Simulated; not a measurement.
# GaH9O3Si3: single points with varied inputs

Aim: run GaH9O3Si3 under a spread of inputs, and see what each costs and gives.

Computed with an electronic-structure code, Gaussian basis. Level: the settings change from run to run.

### Step 1. The molecule

An earlier PBE0-D4 in a triple-zeta def2 set relaxation fixed the geometry.

16 atoms, charge 0, spin multiplicity 1.

Atoms are counted from 1 here; the program's logs count them from 0.

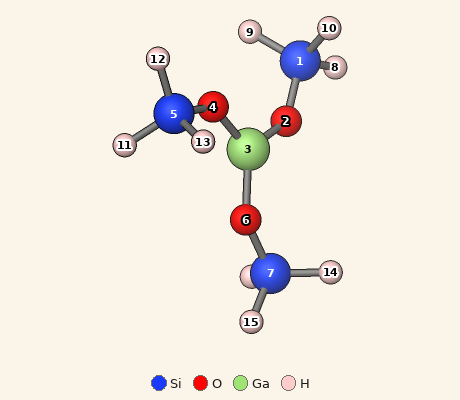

The geometry (silicon blue, oxygen red, gallium green, hydrogen pink); atoms are numbered from 1 in the order of the file.

Coordinates:

```
Si   -3.1227   -0.4593   -0.2641
O    -1.7005    0.3551   -0.2695
Ga   -0.0013   -0.0017    0.0053
O     0.4993   -1.6370    0.4118
Si    1.8985   -2.4251    0.7392
O     1.1977    1.2771   -0.1268
Si    1.2198    2.8802   -0.4674
H    -4.2004    0.4991   -0.6146
H    -3.1042   -1.5641   -1.2606
H    -3.3964   -1.0370    1.0793
H     2.8330   -2.3466   -0.4160
H     1.5707   -3.8473    1.0089
H     2.5689   -1.8405    1.9319
H     0.3980    3.6411    0.5122
H     2.6275    3.3449   -0.3921
H     0.6894    3.1385   -1.8333
```

### Step 2. PBE/def2-SVP

Options: D4 dispersion, the search for lower states set to off.

Contents of in.yaml:

```yaml
crystal:
  periodic: [false, false, false]
  atoms:
    - {symbol: Si, position_ang: [-3.122722, -0.459314, -0.264141]}
    - {symbol: O, position_ang: [-1.700475, 0.355056, -0.269499]}
    - {symbol: Ga, position_ang: [-0.001296, -0.001659, 0.005265]}
    - {symbol: O, position_ang: [0.499266, -1.636977, 0.411787]}
    - {symbol: Si, position_ang: [1.898529, -2.425091, 0.739188]}
    - {symbol: O, position_ang: [1.197679, 1.277118, -0.126813]}
    - {symbol: Si, position_ang: [1.219844, 2.880202, -0.467360]}
    - {symbol: H, position_ang: [-4.200449, 0.499065, -0.614596]}
    - {symbol: H, position_ang: [-3.104235, -1.564079, -1.260562]}
    - {symbol: H, position_ang: [-3.396420, -1.036985, 1.079344]}
    - {symbol: H, position_ang: [2.833006, -2.346561, -0.415979]}
    - {symbol: H, position_ang: [1.570737, -3.847341, 1.008862]}
    - {symbol: H, position_ang: [2.568888, -1.840537, 1.931943]}
    - {symbol: H, position_ang: [0.397975, 3.641089, 0.512155]}
    - {symbol: H, position_ang: [2.627470, 3.344932, -0.392086]}
    - {symbol: H, position_ang: [0.689408, 3.138482, -1.833308]}
basis:
  gaussian: {orbitals: def2-SVP}
hamiltonian: {xc: {name: PBE}, dispersion: d4}
scf: {lower_state_search: off}
output: {forces: true}
```

Launch:

```
$ dft run in.yaml --threads 2 --pin off --events-out ev --progress --plain --max-ram 32768MiB --backend cpu
```

The program printed, shortened:

```text
Functional definition: PBE
  name "PBE"
  cite "Perdew, Burke & Ernzerhof, Phys. Rev. Lett. 77, 3865 (1996) doi:10.1103/PhysRevLett.77.3865"
  parent pbe
[...]
1894 factors; their error is unknown
[...]
mean field -82256.91105275 eV, -3022.8857254517 hartree, gradient 6.3e-6 eV, S^2 0.000000; 0 other end points of the search recorded, 0 dependent functions left out
[...]
reference -82256.91110954 eV, -3022.8857275388 hartree; 53, 53 occupied and 120, 120 virtual orbitals, 1894 factors
Total energy: -82257.34067781 eV, -3022.9015138813 hartree
Atom 0 at    -3.122722    -0.459314    -0.264141 Å, force    -0.784273    -0.489295     0.012029 eV/Å
Atom 1 at    -1.700475     0.355056    -0.269499 Å, force     0.606708     0.783519    -0.095037 eV/Å
Atom 2 at    -0.001296    -0.001659     0.005265 Å, force     0.000186    -0.000182    -0.000136 eV/Å
Atom 3 at     0.499266    -1.636977     0.411787 Å, force    -0.979601     0.108024    -0.134408 eV/Å
Atom 4 at     1.898529    -2.425091     0.739188 Å, force     0.807290    -0.414084     0.180250 eV/Å
Atom 5 at     1.197679     1.277118    -0.126813 Å, force     0.374158    -0.890368     0.234879 eV/Å
Atom 6 at     1.219844     2.880202    -0.467360 Å, force    -0.022642     0.903452    -0.196161 eV/Å
Atom 7 at    -4.200449     0.499065    -0.614596 Å, force    -0.258230     0.207242    -0.078812 eV/Å
Atom 8 at    -3.104235    -1.564079    -1.260562 Å, force    -0.032952    -0.259238    -0.231394 eV/Å
Atom 9 at    -3.396420    -1.036985     1.079344 Å, force    -0.099785    -0.138649     0.304630 eV/Å
Atom 10 at     2.833006    -2.346561    -0.415979 Å, force     0.236419    -0.010425    -0.255092 eV/Å
Atom 11 at     1.570737    -3.847341     1.008862 Å, force    -0.058806    -0.327931     0.063970 eV/Å
Atom 12 at     2.568888    -1.840537     1.931943 Å, force     0.176356     0.105267     0.281381 eV/Å
Atom 13 at     0.397975     3.641089     0.512155 Å, force    -0.173645     0.208230     0.217839 eV/Å
Atom 14 at     2.627470     3.344932    -0.392086 Å, force     0.315987     0.121146     0.013264 eV/Å
Atom 15 at     0.689408     3.138482    -1.833308 Å, force    -0.107171     0.093293    -0.317201 eV/Å
Dipole moment:    -0.000229    -0.000070    -0.000290 e Å
Checks for a lower state left out: stability, starts, cluster_reference, orbital_swaps, neighbouring_geometries, increment
```

Run time: 2.8 s. Hardware: 2 threads of AMD EPYC 7R13, shared host; peak memory 0.25 GiB.

Largest force 0.996 eV/Å, dipole 0.00 D.

### Step 3. B2PLYP/def2-TZVP

Set apart from the defaults: the search for lower states set to light.

in.yaml: that of step 2 with these lines changed.

```diff
@@ -20,5 +20,5 @@
 basis:
-  gaussian: {orbitals: def2-SVP}
-hamiltonian: {xc: {name: PBE}, dispersion: d4}
-scf: {lower_state_search: off}
+  gaussian: {orbitals: def2-TZVP}
+hamiltonian: {xc: {name: B2PLYP}}
+scf: {lower_state_search: light}
 output: {forces: true}
```

Launch:

```
$ dft run in.yaml --threads 2 --pin off --events-out ev --progress --plain --max-ram 32768MiB --backend cuda --devices 0, --max-vram 18GiB
```

The program printed, shortened:

```text
Functional definition: B2PLYP
  name "B2PLYP"
  cite "Grimme, J. Chem. Phys. 124, 034108 (2006) doi:10.1063/1.2148954"
  cite "Becke, Phys. Rev. A 38, 3098 (1988) doi:10.1103/PhysRevA.38.3098"
  cite "Lee, Yang & Parr, Phys. Rev. B 37, 785 (1988) doi:10.1103/PhysRevB.37.785"
[...]
2024 factors; integrals over basis functions are off by at most 1.1e-3 eV
[...]
mean field -82272.47742275 eV, -3023.4577789979 hartree, gradient 2.9e-6 eV, S^2 0.000000; 0 other end points of the search recorded, 0 dependent functions left out
27 core orbitals not correlated: weight in the atoms' cores, before any rotation towards them, 1.000 or more for the frozen orbitals, at most 0.000 for the correlated occupied ones
reference -82272.47768137 eV, -3023.4577885022 hartree; 26, 26 occupied and 253, 253 virtual orbitals, 2024 factors
second order -42.19761367 eV of doubles, -0.00000000 eV of singles
[...]
Atom 6 at     1.219844     2.880202    -0.467360 Å, force     0.041479     0.328107    -0.065248 eV/Å
Atom 7 at    -4.200449     0.499065    -0.614596 Å, force     0.099466    -0.096326     0.034220 eV/Å
Atom 8 at    -3.104235    -1.564079    -1.260562 Å, force    -0.005457     0.105708     0.094074 eV/Å
Atom 9 at    -3.396420    -1.036985     1.079344 Å, force     0.022305     0.055329    -0.128078 eV/Å
Atom 10 at     2.833006    -2.346561    -0.415979 Å, force    -0.088373    -0.010887     0.111287 eV/Å
Atom 11 at     1.570737    -3.847341     1.008862 Å, force     0.037229     0.136402    -0.025308 eV/Å
Atom 12 at     2.568888    -1.840537     1.931943 Å, force    -0.062917    -0.059183    -0.112958 eV/Å
Atom 13 at     0.397975     3.641089     0.512155 Å, force     0.081262    -0.070225    -0.094082 eV/Å
Atom 14 at     2.627470     3.344932    -0.392086 Å, force    -0.138295    -0.039874    -0.008636 eV/Å
Atom 15 at     0.689408     3.138482    -1.833308 Å, force     0.053237    -0.022218     0.130761 eV/Å
Dipole moment:    -0.000229    -0.000050    -0.000124 e Å
```

Wall time 12 s (1 × H100 (card shared with other runs) with 2 threads of AMD EPYC 7R13, shared host); peak host memory 1.8 GiB.

Largest force 0.337 eV/Å, dipole 0.00 D.

### Step 4. B3LYP/aug-cc-pVDZ

Options: a grid of angular degree 11, a point charge of 1.00 e beside it, relativity set to scalar, the search for lower states set to light.

in.yaml: that of step 3 with these lines changed.

```diff
@@ -20,5 +20,4 @@
 basis:
-  gaussian: {orbitals: def2-TZVP}
-hamiltonian: {xc: {name: B2PLYP}}
+  gaussian: {orbitals: aug-cc-pVDZ, final_grid: {core_spheres: 5, valence_spheres: 4, degree: 11}, point_charges: [{charge: 1.00, position_ang: [7.270, 0.865, -0.736]}]}
+hamiltonian: {xc: {name: B3LYP}, pseudopotentials: {relativity: scalar}}
 scf: {lower_state_search: light}
-output: {forces: true}
```

Launch:

```
$ dft run in.yaml --threads 2 --pin off --events-out ev --progress --plain --max-ram 32768MiB --backend cpu
```

The program printed, shortened:

```text
Functional definition: B3LYP
  name "B3LYP"
  cite "Stephens, Devlin, Chabalowski & Frisch, J. Phys. Chem. 98, 11623 (1994) doi:10.1021/j100096a001"
  cite "Becke, Phys. Rev. A 38, 3098 (1988) doi:10.1103/PhysRevA.38.3098"
  cite "Lee, Yang & Parr, Phys. Rev. B 37, 785 (1988) doi:10.1103/PhysRevB.37.785"
  cite "Vosko, Wilk & Nusair, Can. J. Phys. 58, 1200 (1980) doi:10.1139/p80-159"
[...]
2610 factors; their error is unknown
[...]
mean field -82763.23213522 eV, -3041.4926820358 hartree, gradient 4.3e-5 eV, S^2 0.000000; 0 other end points of the search recorded, 0 dependent functions left out
reference -82763.23269619 eV, -3041.4927026511 hartree; 53, 53 occupied and 214, 214 virtual orbitals, 2610 factors
Total energy: -82763.23269619 eV, -3041.4927026511 hartree
Relativity: scalar
```

Run time: 12 s. Hardware: 2 threads of AMD EPYC 7R13, shared host; peak memory 1.2 GiB.

### Step 5. wPBEh/def2-TZVPD

This run has the search for lower states set to full.

in.yaml: that of step 4 with these lines changed.

```diff
@@ -20,4 +20,5 @@
 basis:
-  gaussian: {orbitals: aug-cc-pVDZ, final_grid: {core_spheres: 5, valence_spheres: 4, degree: 11}, point_charges: [{charge: 1.00, position_ang: [7.270, 0.865, -0.736]}]}
-hamiltonian: {xc: {name: B3LYP}, pseudopotentials: {relativity: scalar}}
-scf: {lower_state_search: light}
+  gaussian: {orbitals: def2-TZVPD}
+hamiltonian: {xc: {name: wPBEh}}
+scf: {lower_state_search: full}
+output: {forces: true}
```

Launch:

```
$ dft run in.yaml --threads 2 --pin off --events-out ev --progress --plain --max-ram 32768MiB --backend cuda --devices 0, --max-vram 18GiB
```

The program printed, shortened:

```text
Functional definition: wPBEh
  name "wPBEh"
  cite "Heyd, Scuseria & Ernzerhof, J. Chem. Phys. 118, 8207 (2003) doi:10.1063/1.1564060"
  cite "Krukau, Vydrov, Izmaylov & Scuseria, J. Chem. Phys. 125, 224106 (2006) doi:10.1063/1.2404663"
  cite "Heyd & Scuseria, J. Chem. Phys. 120, 7274 (2004) doi:10.1063/1.1668634"
  cite "Ernzerhof & Perdew, J. Chem. Phys. 109, 3313 (1998) doi:10.1063/1.476928"
  cite "Perdew, Burke & Ernzerhof, Phys. Rev. Lett. 77, 3865 (1996) doi:10.1103/PhysRevLett.77.3865"
  parent pbe
[...]
2323 factors; their error is unknown
254 factors; integrals over basis functions are off by at most 5.4e-7 eV
[...]
mean field -82285.64468943 eV, -3023.9416671235 hartree, gradient 5.8e-5 eV, S^2 0.000000; 0 other end points of the search recorded, 0 dependent functions left out
[...]
Atom 6 at     1.219844     2.880202    -0.467360 Å, force     0.013238     0.070883    -0.013543 eV/Å
Atom 7 at    -4.200449     0.499065    -0.614596 Å, force     0.007801    -0.005567     0.002365 eV/Å
Atom 8 at    -3.104235    -1.564079    -1.260562 Å, force    -0.000656     0.007138     0.004019 eV/Å
Atom 9 at    -3.396420    -1.036985     1.079344 Å, force     0.000661     0.004453    -0.006459 eV/Å
Atom 10 at     2.833006    -2.346561    -0.415979 Å, force    -0.006593    -0.001826     0.006058 eV/Å
Atom 11 at     1.570737    -3.847341     1.008862 Å, force     0.001228     0.010604    -0.002252 eV/Å
Atom 12 at     2.568888    -1.840537     1.931943 Å, force    -0.005028    -0.004339    -0.005795 eV/Å
Atom 13 at     0.397975     3.641089     0.512155 Å, force     0.006546    -0.004698    -0.004795 eV/Å
Atom 14 at     2.627470     3.344932    -0.392086 Å, force    -0.010427    -0.004740    -0.000299 eV/Å
Atom 15 at     0.689408     3.138482    -1.833308 Å, force     0.004894    -0.002160     0.007851 eV/Å
Dipole moment:    -0.000218    -0.000033    -0.000141 e Å
```

It took 7.5 s on 1 × H100 (card shared with other runs) with 2 threads of AMD EPYC 7R13, shared host; peak host memory 1.1 GiB.

Largest force 0.073 eV/Å, dipole 0.00 D.

### Step 6. B97/def2-mTZVPP

Set apart from the defaults: density fitting with def2-universal-jkfit, relativity set to none.

in.yaml: that of step 5 with these lines changed.

```diff
@@ -20,5 +20,3 @@
 basis:
-  gaussian: {orbitals: def2-TZVPD}
-hamiltonian: {xc: {name: wPBEh}}
-scf: {lower_state_search: full}
-output: {forces: true}
+  gaussian: {orbitals: def2-mTZVPP, fitting: {mean_field: def2-universal-jkfit}}
+hamiltonian: {xc: {name: B97}, pseudopotentials: {relativity: none}}
```

Launch:

```
$ dft run in.yaml --threads 2 --pin off --events-out ev --progress --plain --max-ram 32768MiB --backend cpu
```

The program printed, shortened:

```text
Functional definition: B97
  name "B97"
  cite "Becke, J. Chem. Phys. 107, 8554 (1997) doi:10.1063/1.475007"
[...]
      + integral(e_c_pw_opposite_spin*poly(b97_u_opposite, cos0, cos1, cos2))
1043 factors; integrals over basis functions are off by at most 8.7e-1 eV
[...]
mean field -82298.64881353 eV, -3024.4195598696 hartree, gradient 2.0e-5 eV, S^2 0.000000; 0 other end points of the search recorded, 0 dependent functions left out
reference -82298.64885736 eV, -3024.4195614801 hartree; 53, 53 occupied and 181, 181 virtual orbitals, 1043 factors
Total energy: -82298.64885736 eV, -3024.4195614801 hartree
```

Wall time 13 s (2 threads of AMD EPYC 7R13, shared host); peak memory 0.74 GiB.

(Part 1 of 2 ends here.)
